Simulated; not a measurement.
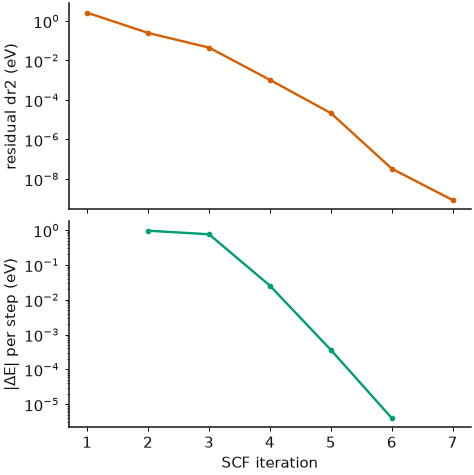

The plot shows the SCF iterations of a calculation: density residual dr2, step-to-step change of the Harris–Foulkes energy. Energy differences below 3 × 10⁻⁶ eV aren't drawn.

NaF (2 atoms in the cell), run with an electronic-structure code.

```
crystal:
  lattice:
    - [0.0, 2.3509305447, 2.3509305447]
    - [2.3509305447, 0.0, 2.3509305447]
    - [2.3509305447, 2.3509305447, 0.0]
  atoms:
    - { symbol: Na, position: [0.0, 0.0, 0.0] }
    - { symbol: F, position: [0.5, 0.5, 0.5] }
basis:
  ecutwfc: 420
kpoints:
  mp_grid: { grid: [8, 8, 8] }
hamiltonian:
  xc: pbe
  hubbard: { sites: [{ species: F, l: p, u_eff: 40.0 }] }
scf:
  occupations: { method: gaussian, width: 0.02 }
  max_iter: 60
output:
  forces: true
  eigenvalues: true
  stress: true
```

Launched with:
```bash
dft run input.yaml --threads 1 --pin off --max-ram 2560MiB --backend cpu --events-out ev --progress --plain --runs-dir out
```

> How did this run end?

It converged, after 7 iterations. The residual falls at every step.

> What is the residual at the start and at the end?

It starts near 3 and ends near 8 × 10⁻¹⁰ eV.

> Is anything amiss with this input?

The input holds a fault (an enormous or negative U). The SCF closed all the same, which doesn't make the results meaningful for the real system.

Run time: the run behind this (2 atoms in its input) took 1.7 s (wall time) on one thread of Arm Neoverse V2, with a peak memory of 0.24 GiB. The host was shared, and the program was a development build.
